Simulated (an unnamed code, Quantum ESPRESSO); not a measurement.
# TlCl (Pm-3m): third-order response

Which lines does TlCl (Pm-3m) show in Raman and infrared spectra?

Main program and level: Quantum ESPRESSO 8.0 development, patched; DFT LDA, scalar-relativistic, plane waves, PseudoDojo norm-conserving pseudopotentials.

The database entry behind the starting cell differs from later determinations by our own check (0.1 to 0.3 % short, probably kX units), so it need not match the best structure at ambient conditions.

### Step 1. Starting point

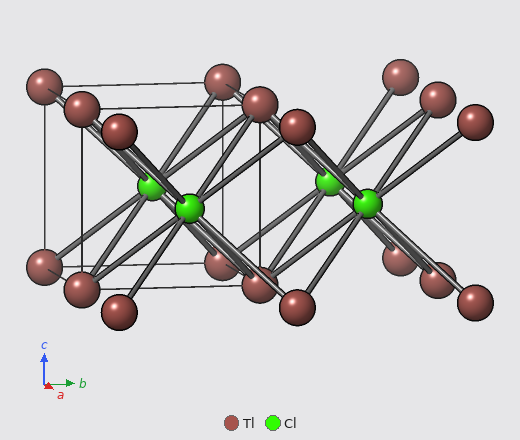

The cell as given, slightly off an axis (thallium brown, chlorine green). 2×2×1 cells are drawn. Some periodic images of atoms are drawn too.

Structure file:

```cif
data_structure
_symmetry_space_group_name_H-M 'Pm-3m'
_symmetry_Int_Tables_number 221
_cell_length_a 3.8340
_cell_length_b 3.8340
_cell_length_c 3.8340
_cell_angle_alpha 90.000
_cell_angle_beta 90.000
_cell_angle_gamma 90.000
_cell_volume 56.36
loop_
_atom_site_label
_atom_site_type_symbol
_atom_site_symmetry_multiplicity
_atom_site_Wyckoff_symbol
_atom_site_fract_x
_atom_site_fract_y
_atom_site_fract_z
_atom_site_occupancy
Tl1 Tl 1 a 0.00000 0.00000 0.00000 1
Cl1 Cl 1 b 0.50000 0.50000 0.50000 1
```

### Step 2. A first look

A cheap run with smearing and empty bands tells whether the crystal has a gap, which decides between fixed occupations and smearing later on.

The input, probe.in:

```
&CONTROL
  calculation = 'scf'
  prefix      = 'x'
  outdir      = './tmp'
  pseudo_dir  = './pseudo'
  tprnfor     = .true.
  tstress     = .true.
  verbosity   = 'high'
/
&SYSTEM
  ibrav       = 1
  celldm(1)   = 7.24520996
  nat         = 2
  ntyp        = 2
  ecutwfc     = 62.0
  occupations = 'smearing'
  smearing    = 'gaussian'
  degauss     = 0.01
/
&ELECTRONS
  conv_thr         = 1.0d-07
  mixing_beta      = 0.7
  electron_maxstep = 100
/
ATOMIC_SPECIES
 Tl    204.3800  Tl.upf
 Cl     35.4500  Cl.upf
ATOMIC_POSITIONS crystal
 Tl     0.000000000   0.000000000   0.000000000
 Cl     0.500000000   0.500000000   0.500000000
K_POINTS automatic
 6 6 6 0 0 0
```

On the command line:

```
> OMP_NUM_THREADS=1 mpirun -n 2 pw.x -nk 2 -in probe.in > probe.out
```

Output:

```text
[banners, grids, parts of the stress and lines that vanish by symmetry left out]
Program PWSCF v.8.0dev
     bravais-lattice index     =            1
     lattice parameter (alat)  =       7.2452  a.u.
[...]
kinetic-energy cutoff     =      62.0000  Ry
     charge density cutoff     =     248.0000  Ry
     scf convergence threshold =      1.0E-07
[...]
Exchange-correlation= SLA-PW-NOGX-NOGC
                           (   1   4   0   0   0   0   0)
[...]
48 Sym. Ops., with inversion, found
[...]
(     0          1          0      )
                  (     0          0          1      )
[...]
(  0.0000000  1.0000000  0.0000000 )
                  (  0.0000000  0.0000000  1.0000000 )
[...]
(     0         -1          0      )
                  (     0          0          1      )
[...]
(  0.0000000 -1.0000000  0.0000000 )
[...]
(     0          0          1      )
                  (     1          0          0      )
[...]
( -1.0000000  0.0000000  0.0000000 )
                  (  0.0000000  1.0000000  0.0000000 )
[...]
number of k points=    20  Gaussian smearing, width (Ry)=  0.0100
[...]
End of self-consistent calculation
[...]
the Fermi energy is     6.3451 ev
!    total energy              =    -154.27807742 Ry
[...]
convergence has been achieved in   7 iterations
[...]
atom    1 type  1   force =     0.00000000    0.00000000    0.00000000
     atom    2 type  2   force =     0.00000000    0.00000000    0.00000000
[...]
Total force =     0.000000     Total SCF correction =     0.000000
[...]
total   stress  (Ry/bohr**3)                   (kbar)     P=      -32.02
[...]
XML data file, charge density, pseudopotentials, collected wavefunctions

   JOB DONE.
```

The job ended after 4.4 s (2 MPI ranks of AMD EPYC 9R14 (Zen 4), shared host; 8.5 s of CPU time).

Numbers from this step:

| Quantity | Value |
| --- | --- |
| volume per atom | 28.18 Å³ |
| pressure | -3.202 GPa |
| gap on the k-mesh | 1.87 eV |

A gap of 1.9 eV opens on this mesh, so the crystal is taken as an insulator; the start stands at -3.2 GPa.

### Step 3. Relaxing the cell and atoms

The relaxation runs at a cutoff a fifth above that of the response, since stress converges more slowly with the basis than frequencies do. Forces and stress are brought to rest with tight thresholds.

The input, relax.in:

```
&CONTROL
  calculation   = 'vc-relax'
  prefix        = 'x'
  outdir        = './tmp'
  pseudo_dir    = './pseudo'
  tprnfor       = .true.
  tstress       = .true.
  forc_conv_thr = 2.0d-05
  etot_conv_thr = 1.0d-07
  nstep         = 40
/
&SYSTEM
  ibrav       = 1
  celldm(1)   = 7.24520996
  nat         = 2
  ntyp        = 2
  ecutwfc     = 74
  occupations = 'fixed'
  nbnd        = 12
/
&ELECTRONS
  conv_thr         = 1.0d-11
  mixing_beta      = 0.7
  electron_maxstep = 100
/
&IONS
/
&CELL
  press_conv_thr = 0.2
/
ATOMIC_SPECIES
 Tl    204.3800  Tl.upf
 Cl     35.4500  Cl.upf
ATOMIC_POSITIONS crystal
 Tl     0.000000000   0.000000000   0.000000000
 Cl     0.500000000   0.500000000   0.500000000
K_POINTS automatic
 6 6 6 0 0 0
```

On the command line:

```
> OMP_NUM_THREADS=1 mpirun -n 2 pw.x -nk 2 -in relax.in > relax.out
```

Output:

```text
[banners, grids, parts of the stress and lines that vanish by symmetry left out]
[banner, memory and clock lines left out]
Program PWSCF v.8.0dev

[...]
kinetic-energy cutoff     =      74.0000  Ry
     charge density cutoff     =     296.0000  Ry
     scf convergence threshold =      1.0E-11
[...]
energy convergence thresh.=      1.0E-07
     force convergence thresh. =      2.0E-05
     press convergence thresh. =      2.0E-01
     Exchange-correlation= SLA-PW-NOGX-NOGC
                           (   1   4   0   0   0   0   0)
[...]
48 Sym. Ops., with inversion, found
[...]
number of k points=    20
[...]
End of self-consistent calculation
[...]
highest occupied, lowest unoccupied level (ev):     5.0674    6.9376
!    total energy              =    -154.27812318 Ry
[...]
convergence has been achieved in  10 iterations
[...]
atom    1 type  1   force =     0.00000000    0.00000000    0.00000000
     atom    2 type  2   force =     0.00000000    0.00000000    0.00000000
     Total force =     0.000000     Total SCF correction =     0.000000
[...]
total   stress  (Ry/bohr**3)                   (kbar)     P=      -31.84
[...]
number of bfgs steps    =   0
[...]
CELL_PARAMETERS (alat=  7.24520996)
[...]
ATOMIC_POSITIONS (crystal)
Tl               0.0000000000        0.0000000000        0.0000000000
Cl               0.5000000000        0.5000000000        0.5000000000
[...]
New effective cutoffs (rho, wfc):  298.79   74.80
[...]
End of self-consistent calculation
[...]
highest occupied, lowest unoccupied level (ev):     5.2971    7.1277
!    total energy              =    -154.27938139 Ry
[...]
convergence has been achieved in   7 iterations
[...]
atom    1 type  1   force =     0.00000000    0.00000000    0.00000000
     atom    2 type  2   force =     0.00000000    0.00000000    0.00000000
     Total force =     0.000000     Total SCF correction =     0.000000
[...]
total   stress  (Ry/bohr**3)                   (kbar)     P=      -28.39
[...]
number of bfgs steps    =   1
[...]
WARNING: bfgs curvature condition failed, Theta= 0.907
[...]
CELL_PARAMETERS (alat=  7.24520996)
[...]
ATOMIC_POSITIONS (crystal)
Tl               0.0000000000        0.0000000000        0.0000000000
Cl               0.5000000000        0.5000000000        0.5000000000
[...]
New effective cutoffs (rho, wfc):  303.72   76.04
[...]
End of self-consistent calculation
[...]
highest occupied, lowest unoccupied level (ev):     5.6534    7.4220
!    total energy              =    -154.28095787 Ry
[...]
convergence has been achieved in  10 iterations
[...]
atom    1 type  1   force =     0.00000000    0.00000000    0.00000000
     atom    2 type  2   force =     0.00000000    0.00000000    0.00000000
     Total force =     0.000000     Total SCF correction =     0.000000
[...]
total   stress  (Ry/bohr**3)                   (kbar)     P=      -22.50
[...]
number of bfgs steps    =   2
[...]
CELL_PARAMETERS (alat=  7.24520996)
[...]
ATOMIC_POSITIONS (crystal)
[...]
New effective cutoffs (rho, wfc):  311.36   77.95
[...]
End of self-consistent calculation
[...]
atom    2 type  2   force =     0.00000000    0.00000000    0.00000000
     Total force =     0.000000     Total SCF correction =     0.000000
[...]
total   stress  (Ry/bohr**3)                   (kbar)     P=      -11.86
[...]
number of bfgs steps    =   3
[...]
CELL_PARAMETERS (alat=  7.24520996)
[...]
ATOMIC_POSITIONS (crystal)
[...]
New effective cutoffs (rho, wfc):  319.76   80.05
[...]
End of self-consistent calculation
[...]
highest occupied, lowest unoccupied level (ev):     6.8481    8.4050
!    total energy              =    -154.28301695 Ry
[...]
convergence has been achieved in  10 iterations
[...]
atom    1 type  1   force =     0.00000000    0.00000000    0.00000000
     atom    2 type  2   force =     0.00000000    0.00000000    0.00000000
     Total force =     0.000000     Total SCF correction =     0.000000
[...]
total   stress  (Ry/bohr**3)                   (kbar)     P=        2.17
[...]
number of bfgs steps    =   4
[...]
CELL_PARAMETERS (alat=  7.24520996)
[...]
ATOMIC_POSITIONS (crystal)
[...]
New effective cutoffs (rho, wfc):  318.47   79.73
[...]
End of self-consistent calculation
[...]
highest occupied, lowest unoccupied level (ev):     6.7500    8.3244
!    total energy              =    -154.28303092 Ry
[...]
convergence has been achieved in   9 iterations
[...]
atom    1 type  1   force =     0.00000000    0.00000000    0.00000000
     atom    2 type  2   force =     0.00000000    0.00000000    0.00000000
     Total force =     0.000000     Total SCF correction =     0.000000
[...]
total   stress  (Ry/bohr**3)                   (kbar)     P=       -0.15
[...]
number of bfgs steps    =   5
[...]
CELL_PARAMETERS (alat=  7.24520996)
[...]
ATOMIC_POSITIONS (crystal)
[...]
New effective cutoffs (rho, wfc):  318.56   79.75
[...]
End of self-consistent calculation
[...]
highest occupied, lowest unoccupied level (ev):     6.7565    8.3297
!    total energy              =    -154.28303100 Ry
[...]
convergence has been achieved in   7 iterations
[...]
atom    1 type  1   force =     0.00000000    0.00000000    0.00000000
     atom    2 type  2   force =     0.00000000    0.00000000    0.00000000
     Total force =     0.000000     Total SCF correction =     0.000000
[...]
total   stress  (Ry/bohr**3)                   (kbar)     P=       -0.00
[...]
bfgs converged in   7 scf cycles and   6 bfgs steps
[...]
End of BFGS Geometry Optimization
     Final enthalpy           =    -154.2830309979 Ry
     File ./tmp/x.bfgs deleted, as requested
[...]
CELL_PARAMETERS (alat=  7.24520996)
[...]
ATOMIC_POSITIONS (crystal)
Tl               0.0000000000        0.0000000000        0.0000000000
Cl               0.5000000000        0.5000000000        0.5000000000
[...]
Final scf calculation at the relaxed structure.
[...]
kinetic-energy cutoff     =      74.0000  Ry
     charge density cutoff     =     296.0000  Ry
     scf convergence threshold =      1.0E-13
[...]
press convergence thresh. =      2.0E-01
     Exchange-correlation= SLA-PW-NOGX-NOGC
                           (   1   4   0   0   0   0   0)
[...]
48 Sym. Ops., with inversion, found
[...]
number of k points=    20
[...]
End of self-consistent calculation
[...]
highest occupied, lowest unoccupied level (ev):     6.7565    8.3297
!    total energy              =    -154.28302744 Ry
[...]
convergence has been achieved in  12 iterations
[...]
atom    1 type  1   force =     0.00000000    0.00000000    0.00000000
     atom    2 type  2   force =     0.00000000    0.00000000    0.00000000
     Total force =     0.000000     Total SCF correction =     0.000000
[...]
total   stress  (Ry/bohr**3)                   (kbar)     P=        0.02
[...]
XML data file, charge density, pseudopotentials, collected wavefunctions
```

Run time: 29 s. Hardware: 2 MPI ranks; 58 s of CPU time.

Relaxation path:

| step | energy less that of the first step (eV) | largest force (eV/Å) | pressure (GPa) | volume (Å³) |
| --- | --- | --- | --- | --- |
| 1 | 0.0000 | 0.0000 | -3.18 | 56.36 |
| 2 | -0.0171 | 0.0000 | -2.84 | 55.45 |
| 3 | -0.0386 | 0.0000 | -2.25 | 54.10 |
| 4 | -0.0600 | 0.0000 | -1.19 | 52.12 |
| 5 | -0.0666 | 0.0000 | 0.22 | 50.08 |
| 6 | -0.0668 | 0.0000 | -0.01 | 50.39 |
| 7 | -0.0668 | 0.0000 | 0.00 | 50.37 |
| 8 | -0.0667 | 0.0000 | 0.00 | 50.37 |

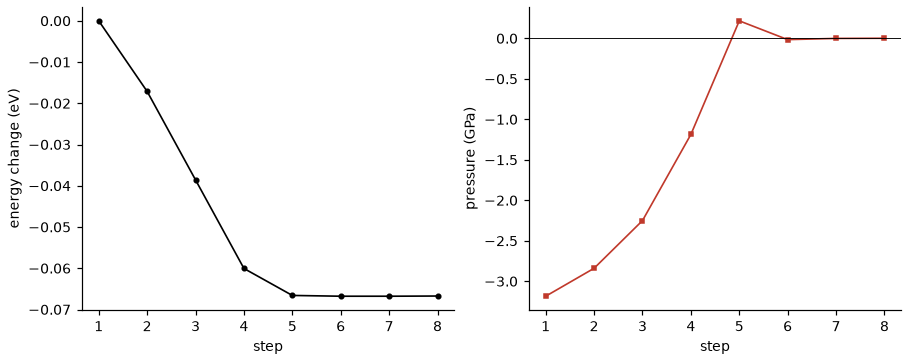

Energy and pressure along the relaxation.

| conventional cell, symmetrised | before | after | change |
| --- | --- | --- | --- |
| a (Å) | 3.834 | 3.693 | -3.7 % |
| b (Å) | 3.834 | 3.693 | -3.7 % |
| c (Å) | 3.834 | 3.693 | -3.7 % |
| volume (Å³/atom) | 28.18 | 25.18 | -10.6 % |

Final coordinates:

```
Tl Cl
1.0
     3.69304    0.00000    0.00000
     0.00000    3.69304    0.00000
     0.00000    0.00000    3.69304
Tl Cl
1 1
Direct
  0.00000 0.00000 0.00000
  0.50000 0.50000 0.50000
```

The last row of the table of steps is pw.x's closing run on a basis chosen anew for the final cell, so its energy can jump.

This step gave:

```
volume per atom   : 25.18 Å³
pressure          : 0.002 GPa
gap on the k-mesh : 1.573 eV
```

The volume changes by -10.6 % from the cell with which this run began.

### Step 4. Self-consistent run for the response

Perturbation theory inherits every error of the wavefunctions, so the threshold is set near the limit of the arithmetic. With a gap, occupations are fixed, which also allows the response to an electric field.

The input, scf.in:

```
&CONTROL
  calculation = 'scf'
  prefix      = 'x'
  outdir      = './tmp'
  pseudo_dir  = './pseudo'
  tprnfor     = .true.
  tstress     = .true.
/
&SYSTEM
  ibrav       = 1
  celldm(1)   = 6.97883132
  nat         = 2
  ntyp        = 2
  ecutwfc     = 62.0
  occupations = 'fixed'
  nbnd        = 12
/
&ELECTRONS
  conv_thr         = 1.0d-12
  mixing_beta      = 0.7
  electron_maxstep = 100
/
ATOMIC_SPECIES
 Tl    204.3800  Tl.upf
 Cl     35.4500  Cl.upf
ATOMIC_POSITIONS crystal
 Tl     0.000000000   0.000000000   0.000000000
 Cl     0.500000000   0.500000000   0.500000000
K_POINTS automatic
 6 6 6 0 0 0
```

On the command line:

```
> OMP_NUM_THREADS=1 mpirun -n 2 pw.x -nk 2 -in scf.in > scf.out
```

Output:

```text
[banners, grids, parts of the stress and lines that vanish by symmetry left out]
[banner, memory and clock lines left out]
Program PWSCF v.8.0dev

[...]
kinetic-energy cutoff     =      62.0000  Ry
     charge density cutoff     =     248.0000  Ry
     scf convergence threshold =      1.0E-12
[...]
Exchange-correlation= SLA-PW-NOGX-NOGC
                           (   1   4   0   0   0   0   0)
[...]
48 Sym. Ops., with inversion, found
[...]
number of k points=    20
[...]
End of self-consistent calculation
[...]
highest occupied, lowest unoccupied level (ev):     6.7566    8.3297
!    total energy              =    -154.28298093 Ry
[...]
convergence has been achieved in  11 iterations
[...]
atom    1 type  1   force =     0.00000000    0.00000000    0.00000000
     atom    2 type  2   force =     0.00000000    0.00000000    0.00000000
     Total force =     0.000000     Total SCF correction =     0.000000
[...]
total   stress  (Ry/bohr**3)                   (kbar)     P=       -0.22
[...]
XML data file, charge density, pseudopotentials, collected wavefunctions
```

Elapsed: 4.5 s, on 2 MPI ranks.

Read from the output:

| Property | Result |
| --- | --- |
| pressure | -0.02200 GPa |

The cell stands at -0.022 GPa, close enough for phonons.

(Continued in part 2 of 3.)

[Host names and launcher messages were left out of these logs when they were recorded.]

[Logs are printed without paths, hosts, clocks, repeated set-up lines and the standing remarks that a program may print on its own settings, such as how far it seeks lower states.]

[Hosts, paths, dates, database ids (printed as entryN), source tags and the programs' standing remarks are cut or masked in the printed files.]
